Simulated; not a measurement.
**Run report: CdSe, phonon calculation**

The run: phonon calculation of CdSe (4 atoms in the cell). Method and program: DFT, LDA, PAW with the program's default frozen-core files, scalar-relativistic; harmonic phonons by finite displacements, no spin polarisation.

The structure derives from an entry of the Crystallography Open Database. It belongs to a series of runs on one base structure; here: zone-centre phonons by PAW under 4 GPa.

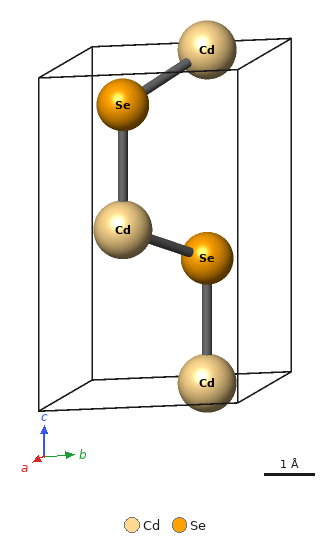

**Figure 1.** The structure as given in the input (ball-and-stick view of the cell of the calculation, seen slightly off an axis). An atom can appear more than once, as a periodic image. Near neighbours in the periodic cell (some may lie outside the picture): Cd has 4 Se at 2.55 Å; Se has 4 Cd at 2.55 Å.

## Input
```yaml
crystal:
  lattice:
    - [4.16177828755, 0.0, 0.0]
    - [-2.08088914378, 3.60420572193, 0.0]
    - [0.0, 0.0, 6.8086573089]
  atoms:
    - { symbol: Cd, position: [0.333333333333, 0.666666666667, 0.005085230418] }
    - { symbol: Cd, position: [0.666666666667, 0.333333333333, 0.505085230418] }
    - { symbol: Se, position: [0.333333333333, 0.666666666667, 0.379914769582] }
    - { symbol: Se, position: [0.666666666667, 0.333333333333, 0.879914769582] }
kpoints:
  mp_grid: { grid: [6, 6, 4] }
scf:
  occupations: { method: fixed }
hamiltonian:
  xc: lda
  pseudopotentials: { kind: paw }
phonons:
  supercell: [1, 1, 1]
```

Run as:
```bash
dft run input.yaml --threads 1 --pin off --max-ram 3072MiB --backend cpu --events-out ev --progress --plain --runs-dir out
```

## What the program printed
```
Engine: dft, x86_64-unknown-linux-gnu
Pseudopotentials: kind: paw
Pseudopotential: Cd, paw, valence charge 20, recommended cutoff 420 eV (normal), Cd.paw
Pseudopotential: Se, paw, valence charge 16, recommended cutoff 420 eV (normal), Se.paw
Functional definition: SPW92
  exchange = slater_x
  correlation = pw_c
Crystal: 4 atoms, lattice volume = 102.129 Å³
Basis set: ecut = 420 eV, 1973 PW (Γ)
Bands: 44, of which v1, the nominal top of the filled ones, is band 36 counted from 1 (35 counted from 0)
Symmetry: 12 space group operations
k-points: 21 of 144 (time reversal used)
Non-local potential: Cd, projectors of the file, l = 0: 3, l = 1: 2, l = 2: 2, l = 3: 1
Non-local potential: Se, projectors of the file, l = 0: 2, l = 1: 2, l = 2: 3, l = 3: 1
PAW form: soft (Blöchl's): semilocal exchange-correlation on the pseudo side does not see the compensation charge
PAW frozen core: Cd, regenerated for the run's functional, and the local potential with it (the file was generated under x = pbe(κ = 0.804, μ = 0.2195149727645171), c = pbe(β = 0.06672455060314922))
PAW frozen core: Se, regenerated for the run's functional, and the local potential with it (the file was generated under x = pbe(κ = 0.804, μ = 0.2195149727645171), c = pbe(β = 0.06672455060314922))
PAW one-centre angular grid: Cd, 590 points (default); XC on 64 Gauss nodes
PAW one-centre angular grid: Se, 590 points (default); XC on 64 Gauss nodes
Initial density: superposition of atomic densities (neutral atoms: chi_scale 0, normalization atom), corrected by the library's trained network
Initial wavefunctions: pseudopotential atomic-orbital guess
Functional: x = slater, c = lda
SCF iter   1: F=—  HF=-27004.400119 eV  |F-HF|=—  |Δ(HF+E_count)|=         —  Δρ=7.19e-3  dr2=3.69e-2  ethr=1.77e-3  ⟨swp⟩=4.9  Hψ=2831  notcnv=0  defer=122
preconditioner: auto → Resta (q_TF=auto, 2.574 Å⁻¹)  ε∞=4.2  [insulator: Δε(μ)=0.540 eV  Ē_g=12.403 eV  n_scr=34 (ndim 8)  ℏωp=22.0 eV  f_vac=0.173  ε∞_Penn≈4.2]
SCF iter   2: F=—  HF=-27004.390038 eV  |F-HF|=—  |Δ(HF+E_count)|=   1.01e-2  Δρ=2.85e-3  dr2=5.83e-3  ethr=5.12e-5  ⟨swp⟩=2.0  Hψ=1472  notcnv=0  defer=124
SCF iter   3: F=—  HF=-27004.388876 eV  |F-HF|=—  |Δ(HF+E_count)|=   1.16e-3  Δρ=1.06e-3  dr2=8.84e-4  ethr=8.10e-6  ⟨swp⟩=2.0  Hψ=936  notcnv=0  defer=124
SCF iter   4: F=—  HF=-27004.388804 eV  |F-HF|=—  |Δ(HF+E_count)|=   7.14e-5  Δρ=1.59e-4  dr2=2.57e-5  ethr=1.23e-6  ⟨swp⟩=2.0  Hψ=1007  notcnv=0  defer=123
SCF iter   5: F=—  HF=-27004.388809 eV  |F-HF|=—  |Δ(HF+E_count)|=   4.25e-6  Δρ=4.48e-5  dr2=3.21e-6  ethr=3.56e-8  ⟨swp⟩=2.0  Hψ=1451  notcnv=0  defer=61
SCF iter   6: F=—  HF=-27004.388804 eV  |F-HF|=—  |Δ(HF+E_count)|=   4.45e-6  Δρ=2.25e-5  dr2=6.36e-7  ethr=4.46e-9  ⟨swp⟩=2.0  Hψ=1451  notcnv=0  defer=61
SCF iter   7: F=—  HF=-27004.388804 eV  |F-HF|=—  |Δ(HF+E_count)|=   3.04e-7  Δρ=4.87e-6  dr2=2.80e-8  ethr=8.84e-10  ⟨swp⟩=2.0  Hψ=1205  notcnv=0  defer=61
SCF iter   8: F=—  HF=-27004.388804 eV  |F-HF|=—  |Δ(HF+E_count)|=   7.22e-9  Δρ=1.13e-6  dr2=1.66e-9  ethr=3.89e-11  ⟨swp⟩=2.0  Hψ=1481  notcnv=0  defer=61
SCF iter   9: F=—  HF=-27004.388804 eV  |F-HF|=—  |Δ(HF+E_count)|=  5.75e-10  Δρ=2.72e-7  dr2=1.04e-10  ethr=2.31e-12  ⟨swp⟩=2.0  Hψ=1451  notcnv=0  defer=61
SCF iter  10: F=-27004.388804 eV  HF=-27004.388804 eV  |F-HF|=7.28e-12  |Δ(HF+E_count)|=  3.27e-11  Δρ=8.22e-8  dr2=6.54e-12  ethr=1.00e-12  ⟨swp⟩=9.8  Hψ=4351  notcnv=0
SCF 1 converged in 10 iterations: F = -27004.388804 eV  dr2 = 6.54e-12
  greatest PAW one-centre occupation: 1.000 electrons in one spin orbital (limit 2), on the Cd atom at site 1 (counted from 0), in its partial waves of l = 0
Symmetry: 2 space group operations
k-points: 47 of 144 (time reversal used)
Initial density: handed on by an earlier stage of this run
Initial wavefunctions: those handed on with the density
iter 1 solved again at ethr=9.08e-8 eV; its pass at ethr=3.10e-3 eV (dr2=6.54e-5 eV) is discarded
SCF iter   1: F=—  HF=-27004.388786 eV  |F-HF|=—  |Δ(HF+E_count)|=         —  Δρ=1.23e-4  dr2=1.29e-5  ethr=9.08e-8  ⟨swp⟩=2.3  Hψ=7685  notcnv=0  defer=234
preconditioner: auto → Resta (q_TF=auto, 2.574 Å⁻¹)  ε∞=4.1  [insulator: Δε(μ)=0.583 eV  Ē_g=12.470 eV  n_scr=34 (ndim 8)  ℏωp=22.0 eV  f_vac=0.165  ε∞_Penn≈4.1]
SCF iter   2: F=—  HF=-27004.388774 eV  |F-HF|=—  |Δ(HF+E_count)|=   1.15e-5  Δρ=4.98e-5  dr2=1.62e-6  ethr=1.80e-8  ⟨swp⟩=2.0  Hψ=2735  notcnv=0  defer=137
SCF iter   3: F=—  HF=-27004.388783 eV  |F-HF|=—  |Δ(HF+E_count)|=   8.82e-6  Δρ=1.13e-5  dr2=7.50e-8  ethr=2.25e-9  ⟨swp⟩=2.0  Hψ=3038  notcnv=0  defer=137
SCF iter   4: F=—  HF=-27004.388783 eV  |F-HF|=—  |Δ(HF+E_count)|=   7.53e-9  Δρ=3.04e-6  dr2=1.21e-8  ethr=1.04e-10  ⟨swp⟩=2.0  Hψ=2906  notcnv=0  defer=137
SCF iter   5: F=—  HF=-27004.388783 eV  |F-HF|=—  |Δ(HF+E_count)|=   3.38e-9  Δρ=9.45e-7  dr2=1.66e-9  ethr=1.68e-11  ⟨swp⟩=2.0  Hψ=3518  notcnv=0  defer=137
SCF iter   6: F=—  HF=-27004.388783 eV  |F-HF|=—  |Δ(HF+E_count)|=  1.67e-10  Δρ=3.18e-7  dr2=1.51e-10  ethr=2.31e-12  ⟨swp⟩=2.5  Hψ=2892  notcnv=0  defer=137
SCF iter   7: F=—  HF=-27004.388783 eV  |F-HF|=—  |Δ(HF+E_count)|=  3.27e-11  Δρ=9.20e-8  dr2=1.42e-11  ethr=1.00e-12  ⟨swp⟩=2.0  Hψ=3102  notcnv=0  defer=137
SCF iter   8: F=-27004.388783 eV  HF=-27004.388783 eV  |F-HF|=0.00e0  |Δ(HF+E_count)|=  3.64e-12  Δρ=4.01e-8  dr2=1.99e-12  ethr=1.00e-12  ⟨swp⟩=5.0  Hψ=8572  notcnv=0
SCF 2 converged in 8 iterations: F = -27004.388783 eV  dr2 = 1.99e-12
  greatest PAW one-centre occupation: 1.000 electrons in one spin orbital (limit 2), on the Cd atom at site 0 (counted from 0), in its partial waves of l = 0
iter 1 solved again at ethr=1.00e-12 eV; its pass at ethr=3.10e-3 eV (dr2=3.43e-10 eV) is discarded
SCF iter   1: F=—  HF=-27004.388783 eV  |F-HF|=—  |Δ(HF+E_count)|=         —  Δρ=1.51e-6  dr2=1.10e-9  ethr=1.00e-12  ⟨swp⟩=3.0  Hψ=9126  notcnv=0  defer=137
preconditioner: auto → Resta (q_TF=auto, 2.574 Å⁻¹)  ε∞=4.1  [insulator: Δε(μ)=0.584 eV  Ē_g=12.469 eV  n_scr=34 (ndim 8)  ℏωp=22.0 eV  f_vac=0.165  ε∞_Penn≈4.1]
SCF iter   2: F=—  HF=-27004.388783 eV  |F-HF|=—  |Δ(HF+E_count)|=  3.38e-10  Δρ=6.07e-7  dr2=8.64e-11  ethr=1.00e-12  ⟨swp⟩=2.0  Hψ=3614  notcnv=0  defer=137
SCF iter   3: F=—  HF=-27004.388783 eV  |F-HF|=—  |Δ(HF+E_count)|=  1.46e-11  Δρ=2.35e-7  dr2=1.44e-11  ethr=1.00e-12  ⟨swp⟩=1.0  Hψ=1931  notcnv=0  defer=137
SCF iter   4: F=-27004.388783 eV  HF=-27004.388783 eV  |F-HF|=3.64e-12  |Δ(HF+E_count)|=  7.28e-12  Δρ=2.09e-8  dr2=5.96e-13  ethr=1.00e-12  ⟨swp⟩=5.0  Hψ=7680  notcnv=0
SCF 3 converged in 4 iterations: F = -27004.388783 eV  dr2 = 5.96e-13
iter 1 solved again at ethr=2.85e-8 eV; its pass at ethr=3.10e-3 eV (dr2=2.05e-5 eV) is discarded
SCF iter   1: F=—  HF=-27004.388789 eV  |F-HF|=—  |Δ(HF+E_count)|=         —  Δρ=1.58e-4  dr2=1.62e-5  ethr=2.85e-8  ⟨swp⟩=2.0  Hψ=7313  notcnv=0  defer=137
preconditioner: auto → Resta (q_TF=auto, 2.574 Å⁻¹)  ε∞=4.1  [insulator: Δε(μ)=0.584 eV  Ē_g=12.470 eV  n_scr=34 (ndim 8)  ℏωp=22.0 eV  f_vac=0.165  ε∞_Penn≈4.1]
SCF iter   2: F=—  HF=-27004.388787 eV  |F-HF|=—  |Δ(HF+E_count)|=   2.39e-6  Δρ=7.16e-5  dr2=2.94e-6  ethr=2.24e-8  ⟨swp⟩=2.0  Hψ=3117  notcnv=0  defer=137
SCF iter   3: F=—  HF=-27004.388780 eV  |F-HF|=—  |Δ(HF+E_count)|=   6.48e-6  Δρ=8.57e-6  dr2=7.81e-8  ethr=4.09e-9  ⟨swp⟩=2.0  Hψ=3247  notcnv=0  defer=137
SCF iter   4: F=—  HF=-27004.388780 eV  |F-HF|=—  |Δ(HF+E_count)|=   5.76e-8  Δρ=4.41e-6  dr2=1.71e-8  ethr=1.08e-10  ⟨swp⟩=2.0  Hψ=3247  notcnv=0  defer=137
SCF iter   5: F=—  HF=-27004.388780 eV  |F-HF|=—  |Δ(HF+E_count)|=   5.32e-9  Δρ=8.69e-7  dr2=9.53e-10  ethr=2.38e-11  ⟨swp⟩=2.0  Hψ=3529  notcnv=0  defer=137
SCF iter   6: F=—  HF=-27004.388780 eV  |F-HF|=—  |Δ(HF+E_count)|=  8.37e-11  Δρ=3.00e-7  dr2=1.54e-10  ethr=1.32e-12  ⟨swp⟩=2.0  Hψ=3247  notcnv=0  defer=137
SCF iter   7: F=—  HF=-27004.388780 eV  |F-HF|=—  |Δ(HF+E_count)|=  2.91e-11  Δρ=1.24e-7  dr2=1.86e-11  ethr=1.00e-12  ⟨swp⟩=2.0  Hψ=2566  notcnv=0  defer=137
SCF iter   8: F=-27004.388780 eV  HF=-27004.388780 eV  |F-HF|=0.00e0  |Δ(HF+E_count)|=  3.64e-12  Δρ=3.65e-8  dr2=1.38e-12  ethr=1.00e-12  ⟨swp⟩=5.0  Hψ=8609  notcnv=0
SCF 4 converged in 8 iterations: F = -27004.388780 eV  dr2 = 1.38e-12
iter 1 solved again at ethr=1.00e-12 eV; its pass at ethr=3.10e-3 eV (dr2=3.63e-10 eV) is discarded
SCF iter   1: F=—  HF=-27004.388781 eV  |F-HF|=—  |Δ(HF+E_count)|=         —  Δρ=1.42e-6  dr2=7.22e-10  ethr=1.00e-12  ⟨swp⟩=3.1  Hψ=8940  notcnv=0  defer=137
SCF iter   2: F=—  HF=-27004.388781 eV  |F-HF|=—  |Δ(HF+E_count)|=  1.93e-10  Δρ=7.37e-7  dr2=1.75e-10  ethr=1.00e-12  ⟨swp⟩=2.2  Hψ=3010  notcnv=0  defer=137
SCF iter   3: F=—  HF=-27004.388781 eV  |F-HF|=—  |Δ(HF+E_count)|=  6.18e-11  Δρ=1.18e-7  dr2=1.08e-11  ethr=1.00e-12  ⟨swp⟩=1.2  Hψ=1948  notcnv=0  defer=137
SCF iter   4: F=-27004.388781 eV  HF=-27004.388781 eV  |F-HF|=0.00e0  |Δ(HF+E_count)|=  1.46e-11  Δρ=3.09e-8  dr2=1.13e-12  ethr=1.00e-12  ⟨swp⟩=5.0  Hψ=8515  notcnv=0
SCF 5 converged in 4 iterations: F = -27004.388781 eV  dr2 = 1.13e-12
SCF converged after 10 iterations
Free energy (F): -27004.388804 eV
Harris-Foulkes:  -27004.388804 eV  (|F-HF|=7.28e-12)
Internal energy: -27004.388804 eV  (E = F + TS)
E sigma→0 (E₀):  -27004.388804 eV
Fermi energy:    8.650716 eV
--- Per-component energies (eV) ---
  E_band       = -1719.415399
  E_kinetic    = 1253.743738
  E_local      = -12344.112872  (includes V_loc(G=0)·N_el)
  E_nonlocal   = -1097.326223
  E_hartree    = 5882.583709
  E_xc         = -560.649616
  E_vxc        = -642.959168  (∫ρ·V_xc dr)
  E_paw        = -11547.911836  (= ΣΔE_a)
  E_vpaw       = -653.927301  (= ΣTr[D̂ρ^β])
  E_aug_tail   = -0.001139  (compensation charges beyond the density's cutoff)
  E_ewald      = -8596.682428
  E_core_change = 5.967862  (= ΣΔE_core)
  E_smearing   = -0.000000  (= −TS)
  E_closure    = 0.000000  (closes the sum)
  Σ components = -27004.388804   (vs F -27004.388804, Δ=0.00e0)
--- Forces (eV/Å), atoms counted from 1 ---
  atom   1  Cd     0.00000000    -0.00000000     0.00015620
  atom   2  Cd    -0.00000000     0.00000000     0.00015620
  atom   3  Se     0.00000000    -0.00000000    -0.00015289
  atom   4  Se    -0.00000000     0.00000000    -0.00015289
  max |Σ_I F_I| component: 6.62e-6 eV/Å
--- Band table (eV; the first three rows and the last of 21) ---
  k-point 0: bands = ["-93.0184", "-93.0184", "-54.1697", "-54.1693", "-54.1693", "-54.1692", "-54.1692", "-54.1692", "-38.4598", "-38.4596", "-38.4577", "-38.4577", "-38.4577", "-38.4577", "-38.4529", "-38.4529", "-38.4528", "-38.4528", "-4.6328", "-4.1533", "0.3265", "0.3412", "0.3412", "0.4302", "0.4302", "0.7745", "0.7745", "0.8587", "0.8587", "1.1863", "3.5542", "7.7269", "7.7269", "8.5687", "8.6507", "8.6507", "9.2350", "10.7470", "14.3790", "14.3790", "14.6349", "15.6608", "15.6608", "16.4225"]
  k-point 1: bands = ["-93.0184", "-93.0184", "-54.1697", "-54.1693", "-54.1693", "-54.1693", "-54.1693", "-54.1693", "-38.4598", "-38.4597", "-38.4577", "-38.4577", "-38.4577", "-38.4577", "-38.4528", "-38.4528", "-38.4528", "-38.4528", "-4.5627", "-4.2227", "0.3509", "0.3509", "0.3688", "0.4137", "0.4137", "0.7897", "0.7897", "0.8494", "0.8494", "0.9019", "4.2251", "7.2418", "7.8506", "7.8506", "8.5021", "8.5021", "10.3709", "10.8479", "14.2131", "14.4765", "14.4765", "15.3422", "15.3422", "15.6830"]
  k-point 2: bands = ["-93.0184", "-93.0184", "-54.1695", "-54.1695", "-54.1693", "-54.1693", "-54.1693", "-54.1693", "-38.4597", "-38.4597", "-38.4577", "-38.4577", "-38.4577", "-38.4577", "-38.4528", "-38.4528", "-38.4528", "-38.4528", "-4.3925", "-4.3925", "0.3789", "0.3789", "0.3789", "0.3789", "0.5418", "0.5418", "0.8224", "0.8224", "0.8224", "0.8224", "5.6346", "5.6346", "8.1641", "8.1641", "8.1641", "8.1641", "10.9775", "10.9775", "14.4513", "14.4513", "14.8149", "14.8149", "14.8149", "14.8149"]
  k-point 20: bands = ["-93.0184", "-93.0184", "-54.1697", "-54.1697", "-54.1696", "-54.1696", "-54.1693", "-54.1693", "-38.4597", "-38.4597", "-38.4578", "-38.4578", "-38.4577", "-38.4577", "-38.4528", "-38.4528", "-38.4528", "-38.4528", "-4.0365", "-4.0365", "0.5232", "0.5232", "0.5386", "0.5386", "0.7716", "0.7716", "0.7847", "0.7847", "1.3618", "1.3618", "3.9464", "3.9464", "5.7137", "5.7137", "7.2678", "7.2678", "12.3512", "12.3512", "14.2374", "14.2374", "15.0321", "15.0321", "17.4494", "17.4494"]
--- Phonons: 4 displaced members + reference (amplitude 0.0025 Å, Σ member SCF iterations 24) ---
  symmetry images taken by strict's conditions (phonons.symmetry_images: auto; settled by no image being taken that strict refuses); asymmetry of the core-correction force 3.8e-8 eV/Å at the most on a site, 1.3e-7 eV/Å summed over every site of the supercell
  ASR residual: 1.352e-4 → 0.000e0 eV/Å²; symmetrization residual: 2.697e-5 eV/Å²
  largest component of a force at the reference: 1.6e-4 eV/Å
  ASR residual per site (eV/Å²): 5.82e-5 5.82e-5 1.35e-4 1.35e-4
  Γ frequencies (cm⁻¹): 0.00 0.00 0.00 22.93 22.93 130.30 193.36 196.24 196.24 201.48 201.48 212.53
  density of states and harmonic sums: on the 17×17×9 q-mesh, interpolated from the force constants of a 1×1×1 supercell (no non-analytic term)
  largest difference from the sums on the solved wave vectors: F 3.90e-1 eV, S 6.49e-4 and C_V 2.58e-4 eV/K
  zero-point energy: 0.102369 eV/cell   skipped modes (ω ≤ 0): 3   left out of the sums: 9.61e-5 of the cell's modes: C_V's classical limit lies that fraction below 3 k_B per atom; for a crystal, a wire or a layer, F and S can be off by more, and a phonons.interpolated_qmesh denser along its periods is the remedy for the sampling
```

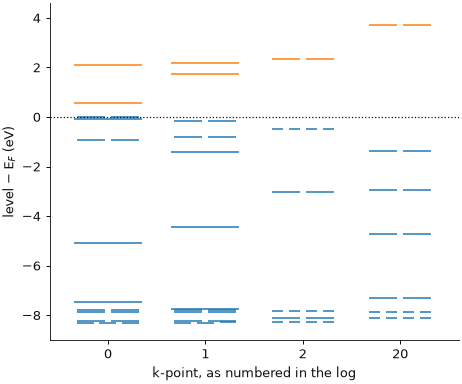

**Figure 2.** Kohn–Sham levels near the Fermi level (dotted) at the few k-points that the log prints; levels within 0.02 eV of each other stand side by side. Among these points the highest filled and lowest empty levels are 0.58 eV apart, which is the gap on the mesh.

## Key numbers

```json
{"quantity": "outcome", "value": "converged"}
{"quantity": "space group (tolerance 0.01 Å)", "value": "P6₃mc (186)"}
{"quantity": "electrons treated", "value": "72"}
{"quantity": "free energy", "value": "−27004.3888 eV"}
{"quantity": "Fermi energy", "value": "8.651 eV"}
{"quantity": "gap on the k-point mesh", "value": "0.58 eV"}
{"quantity": "largest force (length of the vector)", "value": "under 0.001 eV/Å"}
{"quantity": "hardware", "value": "1 thread of Intel Xeon (Sapphire Rapids), 64 GiB of memory available, shared host"}
{"quantity": "wall time", "value": "38 s"}
{"quantity": "peak memory", "value": "0.5 GiB"}
```
